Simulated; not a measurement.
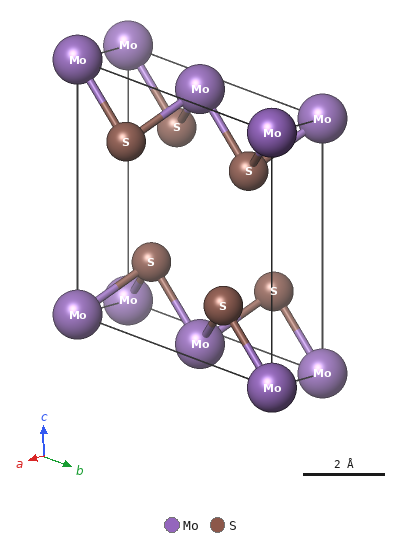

Figure 1. The structure (ball-and-stick view of the reduced cell, seen slightly off an axis).

Single-point calculation, with input and output: MoS₂ (part 1 of 2)

The run: single-point calculation of MoS₂ (R-3m, 6 atoms in the cell). Method and program: DFT PBEsol+U+J, scalar-relativistic, plane waves, PAW, U = 4 eV, J = 0.7 eV on Mo atom 1 d; U = 4 eV, J = 0.7 eV on Mo atom 4 d, spin-polarised.

The structure derives from an entry of the Crystallography Open Database. It belongs to a series of runs on one base structure; here: natural orbitals of the symmetric run, filled by rank. Figures and captions count atoms from 1; the log counts them from 0 in places.

Output
```
Warning: crystal.symmetry: narrowed to the stabiliser of the occupation matrices — unitary ops 4 → 2, anti-unitary 4 → 2; lowered by the specified shells (site 0, l: d), (site 3, l: d); largest admitted image defect 2.2e-16, smallest excluded 5.6e-4 — at a rounding scale rather than a splitting's, so precision (not physics) most likely lowered the group: (i) a fixed point transcribed at too few decimals — re-emit the block at full precision (to 7 decimals or more, rounded to nearest) from a symmetrised source (a converged report's `n_mat` / `n_mat_spinor`) (of a frozen-density pass: in the run whose state it reads); (ii) an ideal-frame block (an integer orbital projector, an idealised texture) on a cell whose axes stand turned off the Cartesian frame, by the skew part of `crystal.lattice` components quoted to fewer than ~8 significant digits (a pasted vc-relax cell, a converted CIF) or by a rigid turn of the whole cell — no re-emission of the block helps: idealise the lattice (type its vectors, and each `position_ang` with them, on the ideal axes at full precision, or, with the positions in fractional coordinates, give it by lengths and angles where the standard orientation, in which the cell is then laid, is the block's frame; more digits alone cure only the first) (of a frozen-density pass: in the run whose state it reads); (iii) or the lowering is deliberate and this small, and then it is physics — the group the occupation matrices admit
basis.fft_grid_basis auto: the FFT boxes are laid along the combinations [[1, 0, 0], [-2, 1, 0], [0, -1, 1]] of the cell's own vectors, 6.383, 5.492 and 3.171 Å long. The dense box has 45×40×24 points. Along the cell's own vectors, as sized, it would have 45×90×90, 8.44 times as many. basis.fft_grid_basis: typed keeps the cell's own vectors: state it where this run's energies or levels are differenced outside the engine with another run's, or held beside a run that keeps those vectors. Those combinations have planes normal to reciprocal vector 3, as the cell's own vectors have. Each planar average written beside output.write_density, output.write_potential has a row for each plane of the box: 24. The volumetric files lie along those combinations, not along the cell's own vectors: a cube or XSF file states them, and fields.json those of NumPy files.
Mo: projections on atomic orbitals take those of the free atom [Ar 3d10] 4s2 4p6 4d5 5s1, of charge +0.00 (hamiltonian.pseudopotentials.projection_atoms); the dataset's partial waves leave at most 6.0e-6 of an orbital's norm unspanned inside its sphere
S: projections on atomic orbitals take those of the free atom [Ne] 3s2 3p4, of charge +0.00 (hamiltonian.pseudopotentials.projection_atoms); the dataset's partial waves leave at most 1.6e-7 of an orbital's norm unspanned inside its sphere
Engine: dft, aarch64-unknown-linux-gnu
Pseudopotentials: kind: paw
Pseudopotential: Mo, paw, valence charge 14, recommended cutoff 420 eV (normal), Mo.paw
Pseudopotential: S, paw, valence charge 6, recommended cutoff 420 eV (normal), S.paw
Functional definition: PBEsol
  exchange = pbesol_x
  correlation = pbesol_c
Crystal: 6 atoms, lattice volume = 106.500 Å³
Basis set: ecut = 420 eV, 2069 PW (Γ), FFT grids on a1, −2a1+a2, −a2+a3, exchange–correlation on 90×80×48 points (8 copies of the dense FFT grid, shifted against one another)
Bands: 34, of which v1, the nominal top of the filled ones, is band 26 counted from 1 (25 counted from 0)
Symmetry: 2 space group operations
k-points: 172 of 343
Non-local potential: Mo, projectors of the file, l = 0: 3, l = 1: 2, l = 2: 2, l = 3: 1
Non-local potential: S, projectors of the file, l = 0: 2, l = 1: 2, l = 2: 2
PAW form: soft (Blöchl's): semilocal exchange-correlation on the pseudo side does not see the compensation charge
PAW frozen core: Mo, regenerated for the run's functional, and the local potential with it (the file was generated under x = pbe(κ = 0.804, μ = 0.2195149727645171), c = pbe(β = 0.06672455060314922))
PAW frozen core: S, regenerated for the run's functional, and the local potential with it (the file was generated under x = pbe(κ = 0.804, μ = 0.2195149727645171), c = pbe(β = 0.06672455060314922))
PAW one-centre angular grid: Mo, 590 points (default); XC on 64 Gauss nodes
PAW one-centre angular grid: S, 110 points (default); XC on 64 Gauss nodes
Initial density: superposition of atomic densities (chi_scale 0.1, normalization cell)
Starting moments: Σ|m| = 4 μB on 2 of 6 sites
Initial wavefunctions: pseudopotential atomic-orbital guess
Functional: x = pbesol(κ = 0.804, μ = 0.12345679012345678), c = pbesol(β = 0.046)
SCF iter   1: F=—  HF=-13330.733159 eV  |F-HF|=—  |Δ(HF+E_count)|=         —  Δρ=6.40e-2 (↑6.40e-2 ↓6.40e-2)  dr2=2.03e1  dr2_m=1.29e0  M=0.000 μB ∫|m|=3.035 μB  β_m=0.30  ethr=3.10e-3  ⟨swp⟩=7.0  Hψ=26990  notcnv=0  defer=3
preconditioner: auto → Kerker (q_TF=auto, 2.421 Å⁻¹)  [metal: Δε(μ)=0.007 eV  Ē_g=9.705 eV  σ=0.050 eV  W_gap=0.08  n_scr=30 (ndim 8)  ℏωp=21.6 eV  f_vac=0.002  D(μ)=2.32/eV (n_scr^D=10)]
spin=Collinear: Kerker preconditioning applied to the charge; magnetization (m = ρ↑ − ρ↓) channel mixes plain (no charge-response kernel on spin).
SCF iter   2: F=—  HF=-13327.586738 eV  |F-HF|=—  |Δ(HF+E_count)|=    3.15e0  Δρ=3.89e-2 (↑3.89e-2 ↓3.89e-2)  dr2=5.66e0  dr2_m=6.01e-1  M=0.000 μB ∫|m|=3.130 μB  β_m=0.30  ethr=3.10e-3  ⟨swp⟩=3.0  Hψ=12799  notcnv=0  defer=361
SCF iter   3: F=—  HF=-13326.622154 eV  |F-HF|=—  |Δ(HF+E_count)|=   9.65e-1  Δρ=1.96e-2 (↑1.96e-2 ↓1.96e-2)  dr2=6.41e-1  dr2_m=2.64e-1  M=0.000 μB ∫|m|=3.183 μB  β_m=0.30  ethr=3.10e-3  ⟨swp⟩=3.0  Hψ=11561  notcnv=0  defer=362
SCF iter   4: F=—  HF=-13326.829492 eV  |F-HF|=—  |Δ(HF+E_count)|=   2.07e-1  Δρ=1.83e-2 (↑1.83e-2 ↓1.83e-2)  dr2=1.17e0  dr2_m=1.61e-1  M=0.000 μB ∫|m|=3.171 μB  β_m=0.30  ethr=1.23e-3  ⟨swp⟩=3.0  Hψ=13110  notcnv=0  defer=380
SCF iter   5: F=—  HF=-13326.658493 eV  |F-HF|=—  |Δ(HF+E_count)|=   1.71e-1  Δρ=9.14e-3 (↑9.14e-3 ↓9.14e-3)  dr2=6.24e-2  dr2_m=7.59e-2  M=0.000 μB ∫|m|=3.192 μB  β_m=1.00  ethr=1.23e-3  ⟨swp⟩=2.9  Hψ=10074  notcnv=0  defer=376
SCF iter   6: F=—  HF=-13326.702769 eV  |F-HF|=—  |Δ(HF+E_count)|=   4.43e-2  Δρ=1.47e-3 (↑1.47e-3 ↓1.47e-3)  dr2=6.12e-3  dr2_m=1.31e-3  M=0.000 μB ∫|m|=3.207 μB  β_m=0.30  ethr=1.20e-4  ⟨swp⟩=2.4  Hψ=11649  notcnv=0  defer=374
SCF iter   7: F=—  HF=-13326.703404 eV  |F-HF|=—  |Δ(HF+E_count)|=   6.35e-4  Δρ=9.89e-4 (↑9.89e-4 ↓9.89e-4)  dr2=2.20e-3  dr2_m=7.50e-4  M=0.000 μB ∫|m|=3.204 μB  β_m=0.30  ethr=1.18e-5  ⟨swp⟩=2.9  Hψ=9806  notcnv=0  defer=374
Mixer restart at iter 7: flushing history
spin-set hold released at iteration 7 (site moments contracting): the magnetisation degrees of freedom join the quasi-Newton model from the next iteration; the mixer history was flushed
SCF iter   8: F=—  HF=-13326.703864 eV  |F-HF|=—  |Δ(HF+E_count)|=   4.60e-4  Δρ=7.33e-4 (↑7.33e-4 ↓7.33e-4)  dr2=8.55e-4  dr2_m=4.47e-4  M=0.000 μB ∫|m|=3.203 μB  β_m=0.65  ethr=4.23e-6  ⟨swp⟩=1.2  Hψ=5505  notcnv=0  defer=374
SCF iter   9: F=—  HF=-13326.704772 eV  |F-HF|=—  |Δ(HF+E_count)|=   9.08e-4  Δρ=1.88e-4 (↑1.88e-4 ↓1.88e-4)  dr2=2.48e-4  dr2_m=2.07e-5  M=0.000 μB ∫|m|=3.198 μB  β_m=0.66  ethr=1.64e-6  ⟨swp⟩=2.0  Hψ=9941  notcnv=0  defer=374
SCF iter  10: F=—  HF=-13326.704802 eV  |F-HF|=—  |Δ(HF+E_count)|=   2.97e-5  Δρ=9.24e-5 (↑9.24e-5 ↓9.24e-5)  dr2=7.47e-5  dr2_m=3.97e-6  M=0.000 μB ∫|m|=3.196 μB  β_m=0.83  ethr=4.78e-7  ⟨swp⟩=1.5  Hψ=5745  notcnv=0  defer=374
SCF iter  11: F=—  HF=-13326.704822 eV  |F-HF|=—  |Δ(HF+E_count)|=   2.05e-5  Δρ=3.06e-5 (↑3.06e-5 ↓3.06e-5)  dr2=7.63e-6  dr2_m=5.71e-7  M=0.000 μB ∫|m|=3.195 μB  β_m=0.83  ethr=1.44e-7  ⟨swp⟩=2.0  Hψ=7976  notcnv=0  defer=374
Mixer restart at iter 11: flushing history
SCF iter  12: F=—  HF=-13326.738773 eV  |F-HF|=—  |Δ(HF+E_count)|=         —  Δρ=9.23e-5 (↑9.23e-5 ↓9.23e-5)  dr2=1.03e-4  dr2_m=6.82e-7  M=0.000 μB ∫|m|=3.194 μB  β_m=0.83  ethr=1.47e-8  ⟨swp⟩=2.2  Hψ=8352  notcnv=0  defer=374
SCF iter  13: F=—  HF=-13330.645420 eV  |F-HF|=—  |Δ(HF+E_count)|=    3.91e0  Δρ=1.31e-2 (↑1.31e-2 ↓1.31e-2)  dr2=1.66e0  dr2_m=1.03e-2  M=0.000 μB ∫|m|=2.975 μB  β_m=0.06  ethr=1.47e-8  ⟨swp⟩=6.5  Hψ=25396  notcnv=0  defer=374
SCF iter  14: F=—  HF=-13330.643751 eV  |F-HF|=—  |Δ(HF+E_count)|=   1.67e-3  Δρ=1.22e-2 (↑1.22e-2 ↓1.22e-2)  dr2=1.43e0  dr2_m=1.03e-2  M=0.000 μB ∫|m|=2.966 μB  β_m=0.05  ethr=1.47e-8  ⟨swp⟩=4.4  Hψ=18217  notcnv=0  defer=363
SCF iter  15: F=—  HF=-13330.592553 eV  |F-HF|=—  |Δ(HF+E_count)|=   5.12e-2  Δρ=1.06e-2 (↑1.06e-2 ↓1.06e-2)  dr2=1.08e0  dr2_m=9.01e-3  M=0.000 μB ∫|m|=2.956 μB  β_m=0.10  ethr=1.47e-8  ⟨swp⟩=4.0  Hψ=16864  notcnv=0  defer=363
SCF iter  16: F=—  HF=-13330.472107 eV  |F-HF|=—  |Δ(HF+E_count)|=   1.20e-1  Δρ=5.35e-3 (↑5.35e-3 ↓5.35e-3)  dr2=2.24e-1  dr2_m=7.91e-3  M=0.000 μB ∫|m|=2.929 μB  β_m=0.27  ethr=1.47e-8  ⟨swp⟩=5.4  Hψ=23139  notcnv=0  defer=363
SCF iter  17: F=—  HF=-13330.580189 eV  |F-HF|=—  |Δ(HF+E_count)|=   1.08e-1  Δρ=4.06e-3 (↑4.06e-3 ↓4.06e-3)  dr2=7.22e-2  dr2_m=8.43e-3  M=0.000 μB ∫|m|=2.892 μB  β_m=0.89  ethr=1.47e-8  ⟨swp⟩=5.0  Hψ=20167  notcnv=0  defer=391
SCF iter  18: F=—  HF=-13330.725377 eV  |F-HF|=—  |Δ(HF+E_count)|=   1.45e-1  Δρ=1.99e-3 (↑1.99e-3 ↓1.99e-3)  dr2=2.14e-2  dr2_m=2.64e-3  M=0.000 μB ∫|m|=2.722 μB  β_m=0.95  ethr=1.47e-8  ⟨swp⟩=5.3  Hψ=21338  notcnv=0  defer=398
SCF iter  19: F=—  HF=-13330.733286 eV  |F-HF|=—  |Δ(HF+E_count)|=   7.91e-3  Δρ=6.02e-4 (↑6.02e-4 ↓6.02e-4)  dr2=1.58e-3  dr2_m=2.63e-4  M=0.000 μB ∫|m|=2.617 μB  β_m=0.97  ethr=1.47e-8  ⟨swp⟩=4.0  Hψ=18423  notcnv=0  defer=369
SCF iter  20: F=—  HF=-13330.734426 eV  |F-HF|=—  |Δ(HF+E_count)|=   1.14e-3  Δρ=1.65e-4 (↑1.65e-4 ↓1.65e-4)  dr2=6.42e-5  dr2_m=1.39e-5  M=0.000 μB ∫|m|=2.567 μB  β_m=0.99  ethr=1.47e-8  ⟨swp⟩=4.2  Hψ=16617  notcnv=0  defer=369
SCF iter  21: F=—  HF=-13330.734510 eV  |F-HF|=—  |Δ(HF+E_count)|=   8.42e-5  Δρ=4.27e-5 (↑4.27e-5 ↓4.27e-5)  dr2=2.10e-6  dr2_m=1.20e-6  M=0.000 μB ∫|m|=2.555 μB  β_m=0.99  ethr=1.47e-8  ⟨swp⟩=3.3  Hψ=12072  notcnv=0  defer=369
SCF iter  22: F=—  HF=-13330.734521 eV  |F-HF|=—  |Δ(HF+E_count)|=   1.11e-5  Δρ=1.78e-5 (↑1.78e-5 ↓1.78e-5)  dr2=2.27e-7  dr2_m=2.36e-7  M=0.000 μB ∫|m|=2.554 μB  β_m=1.00  ethr=4.03e-9  ⟨swp⟩=2.1  Hψ=9819  notcnv=0  defer=369
SCF iter  23: F=—  HF=-13330.734523 eV  |F-HF|=—  |Δ(HF+E_count)|=   2.13e-6  Δρ=7.81e-6 (↑7.81e-6 ↓7.81e-6)  dr2=3.93e-8  dr2_m=4.42e-8  M=0.000 μB ∫|m|=2.553 μB  β_m=1.00  ethr=1.92e-10  ⟨swp⟩=16.5  Hψ=44392  notcnv=0
iter 24 did not close the SCF: its close was put off for a magnetic moment that had not settled (scf_convergence_deferred on its scf_iter line)
SCF iter  24: F=-13330.734524 eV  HF=-13330.734524 eV  |F-HF|=4.10e-8  |Δ(HF+E_count)|=   4.75e-7  Δρ=3.76e-6 (↑3.76e-6 ↓3.76e-6)  dr2=1.35e-8  dr2_m=1.08e-8  M=0.000 μB ∫|m|=2.553 μB  β_m=1.00  ethr=7.56e-11  ⟨swp⟩=8.2  Hψ=34301  notcnv=0
SCF iter  25: F=-13330.734524 eV  HF=-13330.734524 eV  |F-HF|=6.98e-10  |Δ(HF+E_count)|=   1.27e-7  Δρ=1.63e-6 (↑1.63e-6 ↓1.63e-6)  dr2=7.20e-9  dr2_m=1.72e-9  M=0.000 μB ∫|m|=2.553 μB  ethr=2.60e-11  ⟨swp⟩=6.0  Hψ=34429  notcnv=0
WARN: hamiltonian.hubbard: on 4 of 4 specified blocks the occupation matrix of this SCF's result fails the test of the specified filling. At site 0 ↑ (sites count from 0 in the list of atoms of the cell that this SCF solves) the least filled combination of the orbitals specified full has occupation 0.801, and the fullest combination of the orbitals specified empty has occupation 0.568; the filling counts as kept where the first is at least 0.75 and exceeds the second by more than 0.25. The same holds at site 0 ↓, site 3 ↑, site 3 ↓. The state of this SCF's result may not hold the specified filling, though these bounds can also misjudge a state that does. This warning does not say which state is lower in energy, or whether the specified filling is a self-consistent state at all; see hamiltonian.hubbard.sites[].starting_ns, Limitations, and scf.initial_density.shell_occupations in the input reference
SCF 1 converged in 25 iterations: F = -13330.734524 eV  dr2 = 7.20e-9
  greatest PAW one-centre occupation: 0.999 electrons in one spin orbital (limit 2), on the Mo atom at site 3 (counted from 0), in its partial waves of l = 0
```

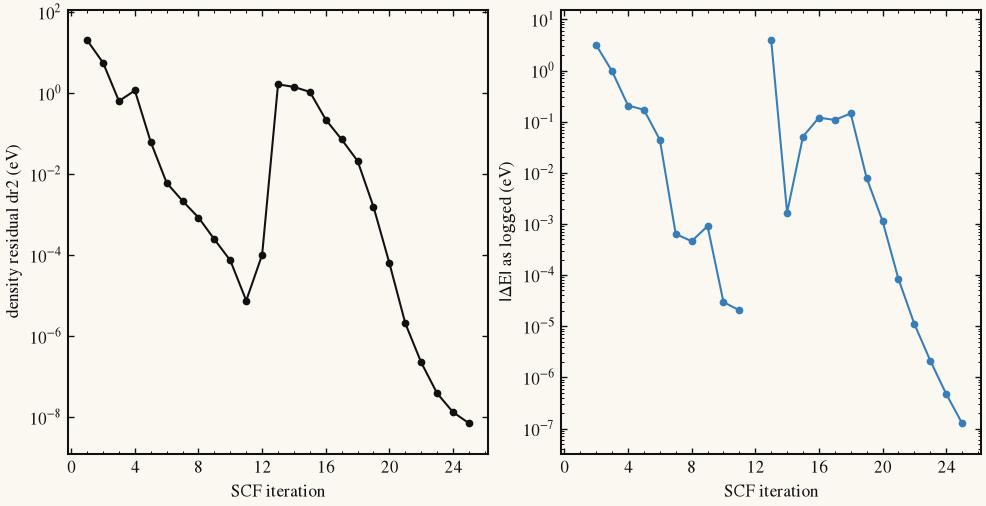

Figure 2. Convergence of the self-consistent field: density residual dr2 and size of the energy change against the SCF iteration. The residual falls unevenly and jumps up by a factor of two or more 2 times on the way down.

```
SCF converged after 25 iterations
Magnetization: 0.0000 μB (26.0000 up, 26.0000 down)
Absolute magnetization: 2.5530 μB (∫|ρ↑−ρ↓|, with the PAW one-centre terms)
Spin contamination: 1.0838 ħ² per cell (⟨S²⟩ above its minimum at these occupations)
Per-site moments (μB) at R_I (Å): [(0.8498990560772478, 0.9838642515954285), (-0.018627989196297205, 0.9838642515954288), (-0.01862798919629724, 0.9838642515954285), (-0.8498990560772478, 0.9838642515954285), (0.018627989196297226, 0.9838642515954288), (0.018627989196297243, 0.9838642515954285)]
Free energy (F): -13330.734524 eV
Harris-Foulkes:  -13330.734524 eV  (|F-HF|=6.98e-10)
Internal energy: -13330.731824 eV  (E = F + TS)
E sigma→0 (E₀):  -13330.733174 eV
Entropy (-TS):   -0.002700 eV (-0.450 meV/atom)
Fermi energy:    10.780145 eV
--- Per-component energies (eV) ---
  E_band       = -313.520259
  E_kinetic    = 1317.777345
  E_local      = -3964.486586  (includes V_loc(G=0)·N_el)
  E_nonlocal   = 405.495509
  E_hartree    = 1525.913362
  E_xc         = -752.208359
  E_vxc        = -810.234016  (∫ρ·V_xc dr)
  E_hubbard    = 6.992728  (on-site DFT+U / exact-exchange correction)
  E_vhub       = -2.999880  (the Hubbard potential's part of the band-sum identity)
  E_paw        = -8625.002172  (= ΣΔE_a)
  E_vpaw       = -310.905162  (= ΣTr[D̂ρ^β])
  E_aug_tail   = 0.000072  (compensation charges beyond the density's cutoff)
  E_ewald      = -3245.880119
  E_core_change = 0.666396  (= ΣΔE_core)
  E_smearing   = -0.002700  (= −TS)
  E_closure    = 0.000000  (closes the sum)
  Σ components = -13330.734524   (vs F -13330.734524, Δ=0.00e0)
--- DFT+U+J on-site energies (Liechtenstein; fll double counting; per corrected site; eV) ---
  site 0 (l=d): U=4.0000  J=0.7000  Tr N=5.1470  E_int=43.103168  E_dc=39.606804  E_U=3.496364
  site 3 (l=d): U=4.0000  J=0.7000  Tr N=5.1470  E_int=43.103168  E_dc=39.606804  E_U=3.496364
```

Run time: the run behind this (6 atoms in its input) took 46 s of wall time on 4 threads of Arm Neoverse V1, with a peak memory of 1.3 GiB. Launch command: `dft run input.yaml --threads 4 --pin off --max-ram 6144MiB --backend cpu --events-out ev --progress --plain --runs-dir out`. The host was shared with other jobs. The program was a development build.
